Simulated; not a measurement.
## Single-point calculation, with input and output: ZnC4O4

- system: ZnC4O4 (C2/c, 18 atoms in the cell)
- method: DFT PBE+D3(BJ), scalar-relativistic, plane waves, PAW, no spin polarisation

The structure derives from an entry of the Crystallography Open Database. It belongs to a series of runs on one base structure; here: 4 of 4 H2O taken out, nothing relaxed. Figures and captions count atoms from 1; the log counts them from 0 in places.

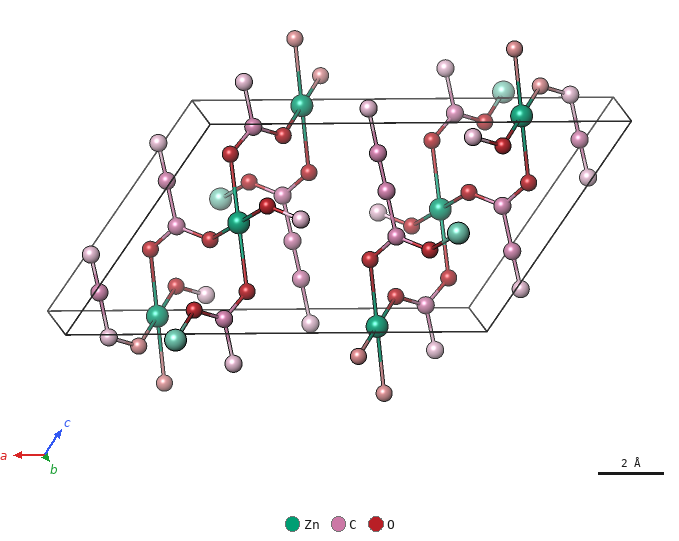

The structure as given in the input (ball-and-stick view of the cell 2 times as large as that of the calculation, set on its symmetry axes, seen at an oblique angle; neighbours outside the cell are drawn fainter). An atom can appear more than once, as a periodic image.

## Results in brief

- outcome: converged
- space group (tolerance 0.01 Å): C2/c (15)
- electrons treated: 104
- free energy: −13176.4120 eV
- Fermi energy: 1.305 eV
- gap on the k-point mesh: 3.31 eV
- pressure: −3.73 GPa
- largest force (length of the vector): 0.915 eV/Å
- hardware: 4 threads of Intel Xeon @ 2.50GHz (Skylake/Cascade Lake), 189 GiB of memory available, shared host
- wall time: 19 s (CPU time 69 s)
- peak memory: 1.1 GiB

## Input
```yaml
crystal:
  lattice:
    - [6.5549562782, -3.5987611299, -0.2080594543]
    - [6.5549562782, 3.5987611299, -0.2080594543]
    - [-4.2887764528, 0.0, 6.6727028493]
  atoms:
    - { symbol: Zn, position: [0.0, 0.5, 0.5] }
    - { symbol: Zn, position: [0.5, 0.0, 0.0] }
    - { symbol: C, position: [0.7603064907, 0.5156803993, 0.0564491595] }
    - { symbol: C, position: [0.4843196007, 0.2396935093, 0.4435508405] }
    - { symbol: C, position: [0.2396935093, 0.4843196007, 0.9435508405] }
    - { symbol: C, position: [0.5156803993, 0.7603064907, 0.5564491595] }
    - { symbol: C, position: [0.674198772, 0.4081819939, 0.8406805923] }
    - { symbol: C, position: [0.5918180061, 0.325801228, 0.6593194077] }
    - { symbol: C, position: [0.325801228, 0.5918180061, 0.1593194077] }
    - { symbol: C, position: [0.4081819939, 0.674198772, 0.3406805923] }
    - { symbol: O, position: [0.7561094972, 0.7075589497, 0.1107496922] }
    - { symbol: O, position: [0.2924410503, 0.2438905028, 0.3892503078] }
    - { symbol: O, position: [0.2438905028, 0.2924410503, 0.8892503078] }
    - { symbol: O, position: [0.7075589497, 0.7561094972, 0.6107496922] }
    - { symbol: O, position: [0.8335530822, 0.4074961962, 0.175815606] }
    - { symbol: O, position: [0.5925038038, 0.1664469178, 0.324184394] }
    - { symbol: O, position: [0.1664469178, 0.5925038038, 0.824184394] }
    - { symbol: O, position: [0.4074961962, 0.8335530822, 0.675815606] }
basis:
  ecutwfc: 420
kpoints:
  mp_grid: { grid: [4, 4, 4] }
hamiltonian:
  xc: pbe
  dispersion: d3bj
scf:
  occupations: { method: gaussian, width: 0.02 }
output:
  forces: true
  stress: true
  eigenvalues: true
```

Launch command:
```bash
dft run input.yaml --threads 4 --pin off --max-ram 9216MiB --backend cpu --events-out ev --progress --plain --runs-dir out
```

## Output
```
Engine: dft, x86_64-unknown-linux-gnu
Pseudopotentials: kind: paw
Pseudopotential: Zn, paw, valence charge 12, recommended cutoff 420 eV (normal), Zn.paw
Pseudopotential: C, paw, valence charge 4, recommended cutoff 420 eV (normal), C.paw
Pseudopotential: O, paw, valence charge 6, recommended cutoff 420 eV (normal), O.paw
Functional definition: PBE
  parameter kappa = 0.804
  parameter beta = 0.06672455060314922
  exchange = pbe_x(kappa = kappa, mu = beta*pi^2/3)
  correlation = pbe_c(beta = beta)
Crystal: 18 atoms, lattice volume = 308.392 Å³
Basis set: ecut = 420 eV, 6015 PW (Γ), exchange–correlation on 108×108×108 points (8 copies of the dense FFT grid, shifted against one another)
Bands: 70, of which v1, the nominal top of the filled ones, is band 52 counted from 1 (51 counted from 0)
Symmetry: 4 space group operations
Space group: C2/c (ITA 15), of the structure as read, at distance tolerance 6.8e-5 Å
k-points: 24 of 64
Non-local potential: Zn, projectors of the file, l = 0: 2, l = 1: 2, l = 2: 3, l = 3: 1
Non-local potential: C, projectors of the file, l = 0: 2, l = 1: 2, l = 2: 1
Non-local potential: O, projectors of the file, l = 0: 2, l = 1: 2, l = 2: 1
PAW form: soft (Blöchl's): semilocal exchange-correlation on the pseudo side does not see the compensation charge
PAW one-centre angular grid: Zn, 590 points (default); XC on 64 Gauss nodes
PAW one-centre angular grid: C, 110 points (default); XC on 64 Gauss nodes
PAW one-centre angular grid: O, 110 points (default); XC on 64 Gauss nodes
Initial density: superposition of atomic densities (neutral atoms: chi_scale 0, normalization atom), corrected by the library's trained network
Initial wavefunctions: pseudopotential atomic-orbital guess
Functional: x = pbe(κ = 0.804, μ = 0.2195149727645171), c = pbe(β = 0.06672455060314922)
SCF iter   1: F=—  HF=-13176.527284 eV  |F-HF|=—  |Δ(HF+E_count)|=         —  Δρ=8.65e-3  dr2=4.05e-1  ethr=1.77e-3  ⟨swp⟩=6.0  Hψ=7381  notcnv=0  defer=23
preconditioner: auto → Resta (q_TF=auto, 2.276 Å⁻¹)  ε∞=3.5  [insulator: Δε(μ)=3.286 eV  Ē_g=13.601 eV  σ=0.020 eV  W_gap=1.00  n_scr=58 (ndim 8)  ℏωp=21.6 eV  f_vac=0.321  D(μ)=0.00/eV (n_scr^D=0)  ε∞_Penn≈3.5]
SCF iter   2: F=—  HF=-13176.427744 eV  |F-HF|=—  |Δ(HF+E_count)|=   9.95e-2  Δρ=4.48e-3  dr2=6.39e-2  ethr=3.90e-4  ⟨swp⟩=2.5  Hψ=2838  notcnv=0  defer=252
SCF iter   3: F=—  HF=-13176.414837 eV  |F-HF|=—  |Δ(HF+E_count)|=   1.29e-2  Δρ=1.94e-3  dr2=1.93e-2  ethr=6.15e-5  ⟨swp⟩=2.0  Hψ=2537  notcnv=0  defer=12
automatic band count: iteration 3 solves 60 bands in place of 70: the levels show a gap, and the empty bands left out lie too high to hold charge; the band table lists the bands solved (type scf.n_extra_bands for more)
SCF iter   4: F=—  HF=-13176.411910 eV  |F-HF|=—  |Δ(HF+E_count)|=   2.93e-3  Δρ=8.74e-4  dr2=2.89e-3  ethr=1.86e-5  ⟨swp⟩=2.0  Hψ=2543  notcnv=0  defer=12
SCF iter   5: F=—  HF=-13176.412191 eV  |F-HF|=—  |Δ(HF+E_count)|=   2.81e-4  Δρ=6.32e-4  dr2=1.19e-3  ethr=2.78e-6  ⟨swp⟩=2.0  Hψ=2739  notcnv=0  defer=12
SCF iter   6: F=—  HF=-13176.412102 eV  |F-HF|=—  |Δ(HF+E_count)|=   8.86e-5  Δρ=1.96e-4  dr2=1.13e-4  ethr=1.15e-6  ⟨swp⟩=2.0  Hψ=2318  notcnv=0  defer=12
SCF iter   7: F=—  HF=-13176.412158 eV  |F-HF|=—  |Δ(HF+E_count)|=   5.58e-5  Δρ=4.22e-5  dr2=7.88e-6  ethr=1.08e-7  ⟨swp⟩=2.2  Hψ=2451  notcnv=0  defer=12
SCF iter   8: F=—  HF=-13176.412048 eV  |F-HF|=—  |Δ(HF+E_count)|=   1.10e-4  Δρ=1.04e-5  dr2=5.32e-7  ethr=7.58e-9  ⟨swp⟩=2.0  Hψ=2324  notcnv=0  defer=12
SCF iter   9: F=—  HF=-13176.412048 eV  |F-HF|=—  |Δ(HF+E_count)|=   3.75e-7  Δρ=7.52e-6  dr2=1.12e-7  ethr=9.62e-11  ⟨swp⟩=8.1  Hψ=6488  notcnv=0
SCF iter  10: F=-13176.412048 eV  HF=-13176.412048 eV  |F-HF|=2.73e-8  |Δ(HF+E_count)|=   5.47e-8  Δρ=2.51e-6  dr2=1.98e-8  ethr=9.62e-11  ⟨swp⟩=4.8  Hψ=5103  notcnv=0
SCF 1 converged in 10 iterations: F = -13176.412048 eV  dr2 = 1.98e-8
  greatest PAW one-centre occupation: 0.993 electrons in one spin orbital (limit 2), on the Zn atom at site 0 (counted from 0), in its partial waves of l = 2
```

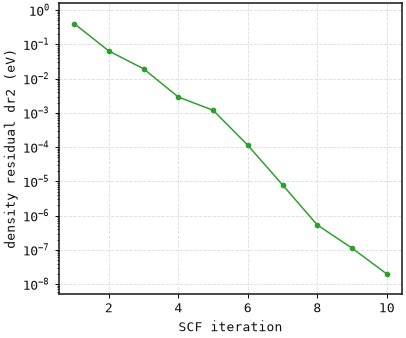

Convergence of the self-consistent field: density residual dr2 against the SCF iteration. The residual falls at every step.

```
SCF converged after 10 iterations
Free energy (F): -13176.412048 eV
Harris-Foulkes:  -13176.412048 eV  (|F-HF|=2.73e-8)
Internal energy: -13176.412048 eV  (E = F + TS)
E sigma→0 (E₀):  -13176.412048 eV
Fermi energy:    1.304754 eV
--- Per-component energies (eV) ---
  E_band       = -754.255709
  E_kinetic    = 2359.381548
  E_local      = -11476.229846  (includes V_loc(G=0)·N_el)
  E_nonlocal   = 1848.509779
  E_hartree    = 4487.435611
  E_xc         = -1225.960068
  E_vxc        = -1301.703763  (∫ρ·V_xc dr)
  E_paw        = -5729.744711  (= ΣΔE_a)
  E_vpaw       = -1159.105968  (= ΣTr[D̂ρ^β])
  E_aug_tail   = 0.018863  (compensation charges beyond the density's cutoff)
  E_ewald      = -3438.383305
  E_disp       = -1.439920  (pairwise vdW)
  E_smearing   = -0.000000  (= −TS)
  E_closure    = -0.000000  (closes the sum)
  Σ components = -13176.412048   (vs F -13176.412048, Δ=0.00e0)
--- Forces (eV/Å), atoms counted from 1 ---
  atom   1  Zn     0.00000000     0.00000000     0.00000000
  atom   2  Zn     0.00000000    -0.00000000     0.00000000
  atom   3  C     -0.04830928     0.07890939     0.03167202
  atom   4  C      0.04830928     0.07890939    -0.03167202
  atom   5  C      0.04830928    -0.07890939    -0.03167202
  atom   6  C     -0.04830928    -0.07890939     0.03167202
  atom   7  C     -0.17963699    -0.14527967     0.11198621
  atom   8  C      0.17963699    -0.14527967    -0.11198621
  atom   9  C      0.17963699     0.14527967    -0.11198621
  atom  10  C     -0.17963699     0.14527967     0.11198621
  atom  11  O      0.38231501     0.79040919     0.06794319
  atom  12  O     -0.38231501     0.79040919    -0.06794319
  atom  13  O     -0.38231501    -0.79040919    -0.06794319
  atom  14  O      0.38231501    -0.79040919     0.06794319
  atom  15  O      0.12252938    -0.24170021     0.87395426
  atom  16  O     -0.12252938    -0.24170021    -0.87395426
  atom  17  O     -0.12252938     0.24170021    -0.87395426
  atom  18  O      0.12252938     0.24170021     0.87395426
  max |Σ_I F_I| component: 1.11e-16 eV/Å
--- Stress (GPa, compression-positive) ---
       -0.662678       0.000000       1.351315
        0.000000      -3.592307       0.000000
        1.351319       0.000000      -6.925730
  P = ⅓ Tr σ = -3.7269 GPa (-37.269 kbar)
--- Band table (eV; the first three rows and the last of 24) ---
  k-point 0: bands = ["-21.2429", "-21.1622", "-21.1235", "-21.1220", "-18.9937", "-18.9346", "-18.8756", "-18.8510", "-13.4861", "-13.4739", "-10.8873", "-10.7718", "-9.3458", "-9.1507", "-7.0510", "-7.0489", "-6.9248", "-6.6058", "-6.5478", "-6.5259", "-6.2429", "-5.8349", "-5.8144", "-5.7093", "-5.6609", "-5.6450", "-5.5947", "-5.5541", "-5.4263", "-5.2984", "-5.1500", "-5.1119", "-4.8508", "-4.7501", "-4.7457", "-4.2095", "-2.4465", "-2.3270", "-2.2563", "-2.1253", "-1.8546", "-1.6645", "-1.6040", "-1.5740", "-1.4607", "-1.3042", "-1.1414", "-1.0146", "-0.8517", "-0.8170", "-0.6591", "-0.3502", "3.0256", "3.4214", "3.5326", "3.6803", "4.1102", "4.4493", "5.5943", "5.9588"]
  k-point 1: bands = ["-21.2281", "-21.1688", "-21.1290", "-21.1257", "-18.9845", "-18.9428", "-18.8723", "-18.8550", "-13.4789", "-13.4631", "-10.8944", "-10.8827", "-9.1504", "-9.1448", "-7.2201", "-7.1024", "-6.7784", "-6.6903", "-6.6315", "-6.3699", "-6.1873", "-5.8356", "-5.7816", "-5.7529", "-5.6882", "-5.6455", "-5.5992", "-5.5934", "-5.4008", "-5.2911", "-5.2445", "-5.1688", "-4.7748", "-4.7633", "-4.6493", "-4.3305", "-2.3772", "-2.3678", "-2.2059", "-1.9647", "-1.9633", "-1.7127", "-1.6133", "-1.5715", "-1.4497", "-1.2394", "-1.1266", "-1.1154", "-0.8502", "-0.7339", "-0.5574", "-0.4198", "2.9975", "3.1539", "3.6785", "3.7158", "3.9794", "4.4559", "5.6380", "5.8435"]
  k-point 2: bands = ["-21.1948", "-21.1948", "-21.1315", "-21.1315", "-18.9632", "-18.9632", "-18.8640", "-18.8640", "-13.4619", "-13.4619", "-10.9403", "-10.9403", "-9.0494", "-9.0494", "-7.2661", "-7.2661", "-6.7010", "-6.7010", "-6.4850", "-6.4850", "-6.0071", "-6.0071", "-5.7813", "-5.7813", "-5.6483", "-5.6483", "-5.6136", "-5.6136", "-5.3276", "-5.3276", "-5.2769", "-5.2769", "-4.7187", "-4.7187", "-4.5231", "-4.5231", "-2.3967", "-2.3967", "-1.9315", "-1.9315", "-1.8921", "-1.8921", "-1.6372", "-1.6372", "-1.3394", "-1.3394", "-1.1368", "-1.1368", "-0.6619", "-0.6619", "-0.5546", "-0.5546", "2.9598", "2.9598", "3.7709", "3.7709", "4.1371", "4.1371", "5.7095", "5.7095"]
  k-point 23: bands = ["-21.2023", "-21.2023", "-21.1236", "-21.1236", "-18.9661", "-18.9661", "-18.8610", "-18.8610", "-13.4807", "-13.4807", "-10.8334", "-10.8334", "-9.2404", "-9.2404", "-7.0040", "-7.0040", "-6.8766", "-6.8766", "-6.4822", "-6.4822", "-5.9991", "-5.9991", "-5.7376", "-5.7376", "-5.6498", "-5.6498", "-5.6310", "-5.6310", "-5.3437", "-5.3437", "-5.0491", "-5.0491", "-4.9913", "-4.9913", "-4.4013", "-4.4013", "-2.4474", "-2.4474", "-2.1298", "-2.1298", "-1.9027", "-1.9027", "-1.5737", "-1.5737", "-1.2320", "-1.2320", "-1.1575", "-1.1575", "-0.7967", "-0.7967", "-0.5178", "-0.5178", "3.4238", "3.4238", "3.4817", "3.4817", "4.3677", "4.3677", "5.5688", "5.5688"]
```

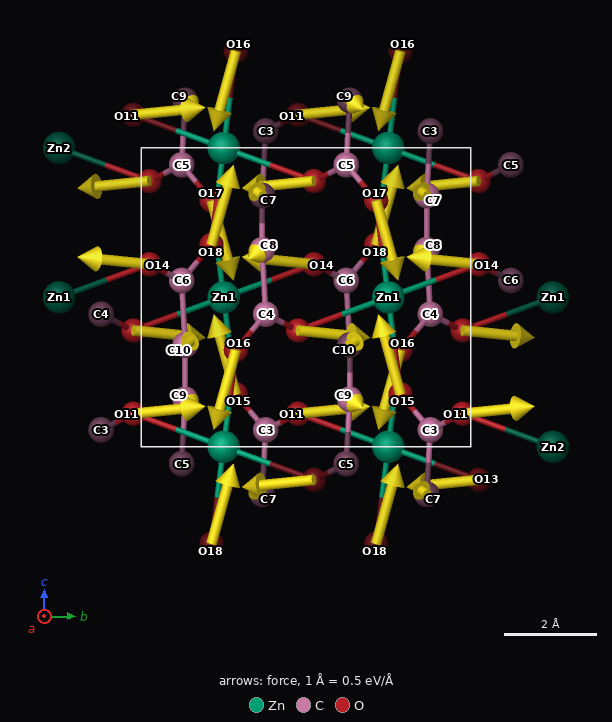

Forces on the atoms as yellow arrows (ball-and-stick view of the cell 2 times as large as that of the calculation, set on its symmetry axes, along the a axis; neighbours outside the cell are drawn fainter; atoms are numbered from 1 in the order of the input). The largest act on O15, O16, O17, O18 (0.92 eV/Å); O11, O12, O13, O14 (0.88 eV/Å). The geometry is not a stationary point of this energy.
